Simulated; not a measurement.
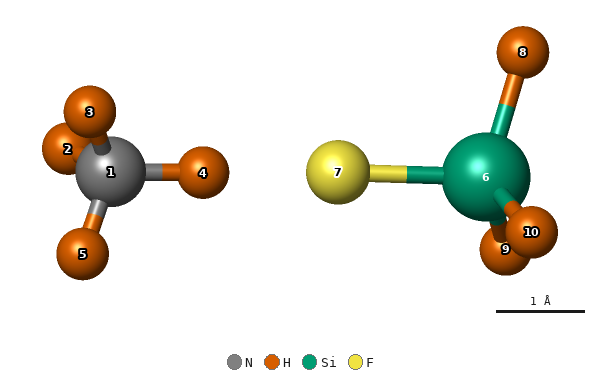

Fig. 1: The structure as given in the input (ball-and-stick view, seen at a tilt; atoms are numbered from 1 in the order of the input). Bond lengths as drawn: F–Si 1.70 Å, H–N 1.04 to 1.07 Å and H–Si 1.49 Å.

Geometry relaxation of SiNH$_{7}$F (charge +1)

The run: geometry relaxation of SiNH$_{7}$F, charge +1. Method and program: RKS PBE0-D4/def2-TZVP.

Figures and captions count atoms from 1; the log counts them from 0 in places.

**Input file**
```yaml
crystal:
  periodic: [false, false, false]
  atoms:
    - {symbol: N, position_ang: [0.108583, 0.044905, -2.113607]}
    - {symbol: H, position_ang: [1.035027, -0.289981, -2.431952]}
    - {symbol: H, position_ang: [-0.035367, 1.013194, -2.450346]}
    - {symbol: H, position_ang: [0.063320, 0.021356, -1.046953]}
    - {symbol: H, position_ang: [-0.627077, -0.565165, -2.511486]}
    - {symbol: Si, position_ang: [-0.117377, -0.046973, 2.214536]}
    - {symbol: F, position_ang: [0.024988, -0.013266, 0.519419]}
    - {symbol: H, position_ang: [0.783763, 1.037564, 2.707034]}
    - {symbol: H, position_ang: [0.325943, -1.414224, 2.619830]}
    - {symbol: H, position_ang: [-1.561904, 0.212590, 2.493527]}
basis:
  gaussian: {orbitals: def2-TZVP}
total_charge: 1
hamiltonian: {xc: pbe0, dispersion: d4}
relax: {f_tol: 0.005, max_steps: 200}
```

Hardware: 4 threads of Arm Neoverse V1, 23 GiB of memory available, shared host.

Command:
```bash
dft run in.yaml --threads 4 --pin off --events-out ev --progress --plain --max-ram 9574MiB
```

**What the program printed**
```
Functional definition: PBE0
  name "PBE0"
  cite "Adamo & Barone, J. Chem. Phys. 110, 6158 (1999) doi:10.1063/1.478522"
  cite "Perdew, Burke & Ernzerhof, Phys. Rev. Lett. 77, 3865 (1996) doi:10.1103/PhysRevLett.77.3865"
  parent pbe
  parameter a = 0.25
  parameter kappa = 0.804
  parameter beta = 0.06672455060314922
  exchange = (1 - a)*pbe_x(kappa = kappa, mu = beta*pi^2/3) + a*exact_x
  correlation = pbe_c(beta = beta)
887 factors; their error is unknown
mean field evaluation 1: about -12176.7855 eV, gradient 8.5e1 eV
mean field evaluation 2: about -12164.6823 eV, gradient 1.2e2 eV
mean field evaluation 4: about -12187.7099 eV, gradient 5.6e0 eV
mean field evaluation 8: about -12187.7624 eV, gradient 1.2e-2 eV
mean field evaluation 16: about -12187.8005 eV, gradient 1.7e-5 eV
mean field -12187.80046553 eV, -447.8934059203 hartree, gradient 1.7e-5 eV, S^2 0.000000; 0 other end points of the search recorded, 0 dependent functions left out
the calculation of the forces begins
reference -12187.80049843 eV, -447.8934071296 hartree; 18, 18 occupied and 123, 123 virtual orbitals, 887 factors
relax step   1: F+E_penalty+E_count = -12187.86751671 eV  Δ(F+E_penalty+E_count) = +0.000e0 eV  max|allowed force component| = 9.823e-1 eV/Å  Δτ_max = 0.0000 Å  (24 SCF iters, accepted)
these checks for a lower state are left out or cut short: starts, cluster_reference, orbital_swaps, neighbouring_geometries, increment
887 factors; their error is unknown
mean field -12187.84140024 eV, -447.8949102434 hartree, gradient 4.1e-6 eV, S^2 0.000000; 0 other end points of the search recorded, 0 dependent functions left out
the calculation of the forces begins
reference -12187.84143287 eV, -447.8949114423 hartree; 18, 18 occupied and 123, 123 virtual orbitals, 887 factors
relax step   2: F+E_penalty+E_count = -12187.90875191 eV  Δ(F+E_penalty+E_count) = -4.124e-2 eV  max|allowed force component| = 6.454e-1 eV/Å  Δτ_max = 0.0282 Å  (28 SCF iters, accepted)
these checks for a lower state are left out or cut short: starts, cluster_reference, orbital_swaps, neighbouring_geometries, increment
887 factors; their error is unknown
mean field -12187.85270714 eV, -447.8953257640 hartree, gradient 4.1e-6 eV, S^2 0.000000; 0 other end points of the search recorded, 0 dependent functions left out
the calculation of the forces begins
reference -12187.85273959 eV, -447.8953269565 hartree; 18, 18 occupied and 123, 123 virtual orbitals, 887 factors
relax step   3: F+E_penalty+E_count = -12187.92021379 eV  Δ(F+E_penalty+E_count) = -1.146e-2 eV  max|allowed force component| = 1.994e-1 eV/Å  Δτ_max = 0.0120 Å  (28 SCF iters, accepted)
these checks for a lower state are left out or cut short: starts, cluster_reference, orbital_swaps, neighbouring_geometries, increment
887 factors; their error is unknown
mean field evaluation 32: about -12187.8162 eV, gradient 1.7e-3 eV
mean field -12187.85504337 eV, -447.8954116190 hartree, gradient 4.0e-6 eV, S^2 0.000000; 0 other end points of the search recorded, 0 dependent functions left out
the calculation of the forces begins
reference -12187.85507581 eV, -447.8954128110 hartree; 18, 18 occupied and 123, 123 virtual orbitals, 887 factors
relax step   4: F+E_penalty+E_count = -12187.92225887 eV  Δ(F+E_penalty+E_count) = -2.045e-3 eV  max|allowed force component| = 5.311e-2 eV/Å  Δτ_max = 0.0132 Å  (29 SCF iters, accepted)
these checks for a lower state are left out or cut short: starts, cluster_reference, orbital_swaps, neighbouring_geometries, increment
887 factors; their error is unknown
mean field -12187.85547656 eV, -447.8954275384 hartree, gradient 4.0e-6 eV, S^2 0.000000; 0 other end points of the search recorded, 0 dependent functions left out
the calculation of the forces begins
reference -12187.85550900 eV, -447.8954287307 hartree; 18, 18 occupied and 123, 123 virtual orbitals, 887 factors
relax step   5: F+E_penalty+E_count = -12187.92253089 eV  Δ(F+E_penalty+E_count) = -2.720e-4 eV  max|allowed force component| = 5.944e-3 eV/Å  Δτ_max = 0.0092 Å  (30 SCF iters, accepted)
these checks for a lower state are left out or cut short: starts, cluster_reference, orbital_swaps, neighbouring_geometries, increment
887 factors; their error is unknown
mean field -12187.85556421 eV, -447.8954307596 hartree, gradient 4.0e-6 eV, S^2 0.000000; 0 other end points of the search recorded, 0 dependent functions left out
the calculation of the forces begins
reference -12187.85559663 eV, -447.8954319510 hartree; 18, 18 occupied and 123, 123 virtual orbitals, 887 factors
relax step   6: F+E_penalty+E_count = -12187.92260396 eV  Δ(F+E_penalty+E_count) = -7.307e-5 eV  max|allowed force component| = 2.605e-3 eV/Å  Δτ_max = 0.0154 Å  (30 SCF iters, accepted)
these checks for a lower state are left out or cut short: starts, cluster_reference, orbital_swaps, neighbouring_geometries, increment
887 factors; their error is unknown
mean field -12187.85562155 eV, -447.8954328666 hartree, gradient 4.0e-6 eV, S^2 0.000000; 0 other end points of the search recorded, 0 dependent functions left out
the calculation of the forces begins
reference -12187.85565393 eV, -447.8954340565 hartree; 18, 18 occupied and 123, 123 virtual orbitals, 887 factors
relax step   7: F+E_penalty+E_count = -12187.92264616 eV  Δ(F+E_penalty+E_count) = -4.220e-5 eV  max|allowed force component| = 7.173e-3 eV/Å  Δτ_max = 0.0248 Å  (28 SCF iters, accepted)
these checks for a lower state are left out or cut short: starts, cluster_reference, orbital_swaps, neighbouring_geometries, increment
887 factors; their error is unknown
mean field evaluation 64: about -12187.8556 eV, gradient 4.0e-6 eV
mean field -12187.85562210 eV, -447.8954328868 hartree, gradient 4.0e-6 eV, S^2 0.000000; 0 other end points of the search recorded, 0 dependent functions left out
the calculation of the forces begins
reference -12187.85565447 eV, -447.8954340765 hartree; 18, 18 occupied and 123, 123 virtual orbitals, 887 factors
relax step   8: F+E_penalty+E_count = -12187.92264880 eV  Δ(F+E_penalty+E_count) = -2.634e-6 eV  max|allowed force component| = 5.326e-3 eV/Å  Δτ_max = 0.0031 Å  (29 SCF iters, accepted)
these checks for a lower state are left out or cut short: starts, cluster_reference, orbital_swaps, neighbouring_geometries, increment
887 factors; their error is unknown
mean field -12187.85561524 eV, -447.8954326349 hartree, gradient 7.8e-6 eV, S^2 0.000000; 0 other end points of the search recorded, 0 dependent functions left out
the calculation of the forces begins
reference -12187.85564761 eV, -447.8954338245 hartree; 18, 18 occupied and 123, 123 virtual orbitals, 887 factors
relax step   9: F+E_penalty+E_count = -12187.92265135 eV  Δ(F+E_penalty+E_count) = -2.549e-6 eV  max|allowed force component| = 2.993e-3 eV/Å  Δτ_max = 0.0016 Å  (21 SCF iters, accepted)
```

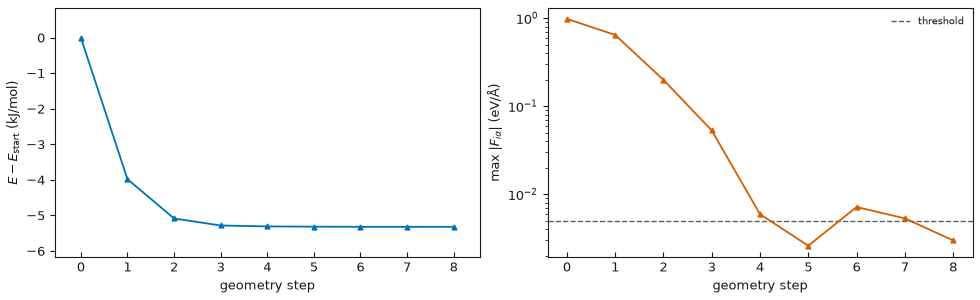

Fig. 2: Progress of the relaxation, step by step (the first geometry is step 0 here and step 1 in the log).

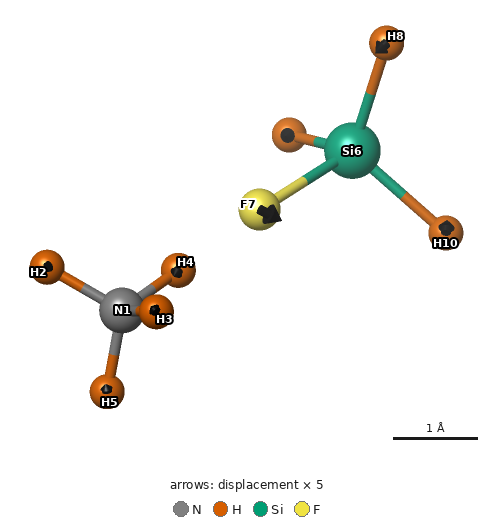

Fig. 3: The starting structure with the displacements as black arrows, magnified 5 times (ball-and-stick view, seen at a tilt). The two geometries are laid on each other by the best rigid fit. The energy falls by 5.32 kJ/mol in 8 geometry steps. Largest force component: 0.98 eV/Å at the start, 0.003 eV/Å at the end. The atom that moves furthest after the best rigid fit is F7 (0.067 Å). By element the largest moves are F 0.067 Å, H 0.039 Å, N 0.008 Å, Si 0.006 Å. Among the contacts that change: Si6–F7 1.701 → 1.657 Å, N1–H4 1.068 → 1.044 Å, Si6–H10 1.494 → 1.475 Å, N1–H2 1.035 → 1.021 Å. (Atoms are counted from 1 in the order of the input.)

```
887 factors; their error is unknown
mean field -12187.85561524 eV, -447.8954326349 hartree, gradient 9.2e-6 eV, S^2 0.000000; 1 other end points of the search recorded, 0 dependent functions left out
the calculation of the forces begins
reference -12187.85564761 eV, -447.8954338245 hartree; 18, 18 occupied and 123, 123 virtual orbitals, 887 factors
Total energy: -12187.92268372 eV, -447.8978973558 hartree
Atom 0 at     0.115990     0.044636    -2.112462 Å, force    -0.000636     0.000153    -0.002993 eV/Å
Atom 1 at     1.031744    -0.290489    -2.414914 Å, force    -0.000313     0.000042     0.000428 eV/Å
Atom 2 at    -0.018241     1.000403    -2.445496 Å, force     0.000207    -0.000813     0.000636 eV/Å
Atom 3 at     0.058685     0.022706    -1.070657 Å, force     0.000068    -0.000010     0.000661 eV/Å
Atom 4 at    -0.608706    -0.554241    -2.510696 Å, force     0.000727     0.000622     0.000721 eV/Å
Atom 5 at    -0.121527    -0.046660     2.210215 Å, force     0.002707    -0.001095     0.002766 eV/Å
Atom 6 at    -0.030595    -0.011523     0.556009 Å, force    -0.000239     0.000270    -0.002446 eV/Å
Atom 7 at     0.780179     1.026016     2.669684 Å, force    -0.001122     0.000815    -0.000037 eV/Å
Atom 8 at     0.332400    -1.396416     2.593553 Å, force    -0.001116    -0.000181    -0.000023 eV/Å
Atom 9 at    -1.540028     0.205568     2.524766 Å, force    -0.000283     0.000197     0.000288 eV/Å
Dipole moment:     0.101744     0.039175    -1.855549 e Å
```

**Trajectory as extended XYZ (Å, eV, eV/Å), 9 frames, from step=1 to step=9**
```
10
Properties=species:S:1:pos:R:3:forces:R:3 step=1 energy=-12187.86752
N     0.1086    0.0449   -2.1136    0.0021  -0.0002   0.0106
H     1.0350   -0.2900   -2.4320   -0.5440   0.1966   0.1828
H    -0.0354    1.0132   -2.4503    0.0845  -0.5686   0.1944
H     0.0633    0.0214   -1.0470    0.0298   0.0146  -0.6771
H    -0.6271   -0.5652   -2.5115    0.4324   0.3588   0.2318
Si   -0.1174   -0.0470    2.2145    0.0446   0.0132  -0.4766
F     0.0250   -0.0133    0.5194   -0.0865  -0.0194   0.9823
H     0.7838    1.0376    2.7070   -0.2080  -0.2528  -0.1730
H     0.3259   -1.4142    2.6198   -0.0992   0.3177  -0.1515
H    -1.5619    0.2126    2.4935    0.3444  -0.0599  -0.1236
10
Properties=species:S:1:pos:R:3:forces:R:3 step=2 energy=-12187.90875
N     0.1080    0.0446   -2.0990   -0.0013  -0.0013   0.0698
H     1.0246   -0.2869   -2.4138   -0.1354   0.0486   0.0515
H    -0.0340    1.0024   -2.4328    0.0205  -0.1410   0.0548
H     0.0625    0.0215   -1.0446    0.0153   0.0067  -0.3162
H    -0.6196   -0.5588   -2.4932    0.1064   0.0886   0.0644
Si   -0.1171   -0.0469    2.2106    0.0449   0.0123  -0.5529
F     0.0218   -0.0133    0.5302   -0.0539  -0.0131   0.6454
H     0.7791    1.0309    2.6800   -0.0543  -0.0655  -0.0122
H     0.3245   -1.4047    2.5935   -0.0265   0.0804  -0.0066
H    -1.5499    0.2111    2.4691    0.0842  -0.0158   0.0021
10
Properties=species:S:1:pos:R:3:forces:R:3 step=3 energy=-12187.92021
N     0.1083    0.0446   -2.0963   -0.0005  -0.0008   0.0393
H     1.0210   -0.2858   -2.4094    0.0374  -0.0138  -0.0087
H    -0.0332    0.9985   -2.4282   -0.0061   0.0394  -0.0089
H     0.0632    0.0217   -1.0503    0.0051   0.0019  -0.0867
H    -0.6167   -0.5564   -2.4880   -0.0304  -0.0250  -0.0110
Si   -0.1168   -0.0467    2.2012    0.0174   0.0036  -0.1982
F     0.0188   -0.0134    0.5418   -0.0174  -0.0040   0.1994
H     0.7751    1.0255    2.6742    0.0141   0.0186   0.0260
H     0.3230   -1.3978    2.5884    0.0061  -0.0238   0.0247
H    -1.5428    0.2098    2.4665   -0.0259   0.0040   0.0241
10
Properties=species:S:1:pos:R:3:forces:R:3 step=4 energy=-12187.92226
N     0.1091    0.0448   -2.1065   -0.0006  -0.0009   0.0426
H     1.0225   -0.2861   -2.4189    0.0231  -0.0086  -0.0035
H    -0.0322    0.9993   -2.4382   -0.0038   0.0245  -0.0036
H     0.0636    0.0221   -1.0623    0.0041   0.0011  -0.0531
H    -0.6163   -0.5565   -2.4981   -0.0191  -0.0157  -0.0048
Si   -0.1169   -0.0468    2.2064    0.0008   0.0004  -0.0207
F     0.0159   -0.0135    0.5547   -0.0029   0.0000   0.0013
H     0.7742    1.0249    2.6846    0.0093   0.0109   0.0141
H     0.3225   -1.3975    2.5991    0.0046  -0.0141   0.0135
H    -1.5425    0.2092    2.4794   -0.0154   0.0024   0.0141
10
Properties=species:S:1:pos:R:3:forces:R:3 step=5 energy=-12187.92253
N     0.1098    0.0449   -2.1122    0.0009   0.0000   0.0004
H     1.0238   -0.2864   -2.4237    0.0055  -0.0021  -0.0002
H    -0.0313    1.0000   -2.4437   -0.0009   0.0059  -0.0001
H     0.0637    0.0224   -1.0698    0.0020  -0.0001  -0.0008
H    -0.6161   -0.5566   -2.5037   -0.0047  -0.0038  -0.0003
Si   -0.1173   -0.0469    2.2098   -0.0008  -0.0001   0.0039
F     0.0132   -0.0135    0.5583   -0.0033   0.0002  -0.0043
H     0.7741    1.0246    2.6907    0.0024   0.0026  -0.0002
H     0.3227   -1.3973    2.6057    0.0014  -0.0030  -0.0001
H    -1.5427    0.2088    2.4886   -0.0025   0.0004   0.0016
10
Properties=species:S:1:pos:R:3:forces:R:3 step=6 energy=-12187.92260
N     0.1123    0.0448   -2.1126    0.0006  -0.0001   0.0026
H     1.0266   -0.2872   -2.4228    0.0003  -0.0001  -0.0007
H    -0.0279    1.0002   -2.4441    0.0001   0.0000  -0.0007
H     0.0643    0.0224   -1.0703    0.0002   0.0000  -0.0008
H    -0.6138   -0.5564   -2.5047    0.0001   0.0001  -0.0006
Si   -0.1190   -0.0468    2.2102   -0.0006   0.0000   0.0014
F    -0.0022   -0.0128    0.5575   -0.0014   0.0001  -0.0009
H     0.7763    1.0250    2.6838    0.0003   0.0000  -0.0009
H     0.3254   -1.3973    2.6018    0.0003   0.0000  -0.0006
H    -1.5421    0.2082    2.5012    0.0001  -0.0001   0.0012
10
Properties=species:S:1:pos:R:3:forces:R:3 step=7 energy=-12187.92265
N     0.1159    0.0447   -2.1130   -0.0004  -0.0002   0.0049
H     1.0311   -0.2889   -2.4189   -0.0004   0.0001  -0.0003
H    -0.0212    1.0003   -2.4452    0.0002  -0.0001  -0.0014
H     0.0624    0.0226   -1.0710   -0.0002   0.0000  -0.0005
H    -0.6094   -0.5554   -2.5081    0.0003   0.0002  -0.0020
Si   -0.1214   -0.0467    2.2105   -0.0009   0.0005  -0.0031
F    -0.0269   -0.0117    0.5561   -0.0004  -0.0001   0.0072
H     0.7798    1.0255    2.6722   -0.0009  -0.0003  -0.0016
H     0.3302   -1.3968    2.5953   -0.0004   0.0003  -0.0015
H    -1.5406    0.2067    2.5221    0.0030  -0.0004  -0.0017
10
Properties=species:S:1:pos:R:3:forces:R:3 step=8 energy=-12187.92265
N     0.1161    0.0446   -2.1127   -0.0012   0.0002  -0.0053
H     1.0318   -0.2898   -2.4163   -0.0029   0.0010   0.0011
H    -0.0194    1.0004   -2.4454    0.0007  -0.0037   0.0009
H     0.0600    0.0227   -1.0709    0.0000  -0.0001   0.0034
H    -0.6088   -0.5549   -2.5098    0.0031   0.0026   0.0009
Si   -0.1213   -0.0468    2.2106   -0.0029   0.0009  -0.0018
F    -0.0299   -0.0116    0.5564    0.0011  -0.0001  -0.0023
H     0.7800    1.0263    2.6701   -0.0001  -0.0025   0.0009
H     0.3313   -1.3971    2.5938    0.0006   0.0023   0.0011
H    -1.5400    0.2061    2.5242    0.0016  -0.0006   0.0013
10
Properties=species:S:1:pos:R:3:forces:R:3 step=9 energy=-12187.92265
N     0.1160    0.0446   -2.1125   -0.0006   0.0002  -0.0030
H     1.0317   -0.2905   -2.4149   -0.0003   0.0000   0.0004
H    -0.0182    1.0004   -2.4455    0.0002  -0.0008   0.0006
H     0.0587    0.0227   -1.0707    0.0001   0.0000   0.0007
H    -0.6087   -0.5542   -2.5107    0.0007   0.0006   0.0007
Si   -0.1215   -0.0467    2.2102    0.0027  -0.0011   0.0028
F    -0.0306   -0.0115    0.5560   -0.0002   0.0003  -0.0024
H     0.7802    1.0260    2.6697   -0.0011   0.0008   0.0000
H     0.3324   -1.3964    2.5936   -0.0011  -0.0002   0.0000
H    -1.5400    0.2056    2.5248   -0.0003   0.0002   0.0003
```

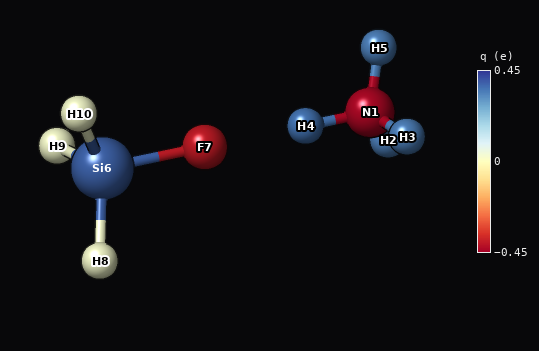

Fig. 4: Mulliken charges, as the colour of each atom (ball-and-stick view, seen at a tilt; atoms are numbered from 1 in the order of the input; Mulliken charges depend strongly on the basis). By element: N −0.43, H +0.02 to +0.36, Si +0.38 and F −0.39 e.

**Results in brief**

```json
{"quantity": "outcome", "value": "converged"}
{"quantity": "total energy", "value": "−12187.9227 eV"}
{"quantity": "mean-field energy", "value": "−12187.8556 eV"}
{"quantity": "dispersion energy", "value": "−0.0670 eV"}
{"quantity": "SCF solution under orbital rotations", "value": "stable"}
{"quantity": "largest force (length of the vector) at the end", "value": "0.004 eV/Å"}
{"quantity": "wall time", "value": "12 s (CPU time 41 s)"}
{"quantity": "peak memory", "value": "0.24 GiB"}
```
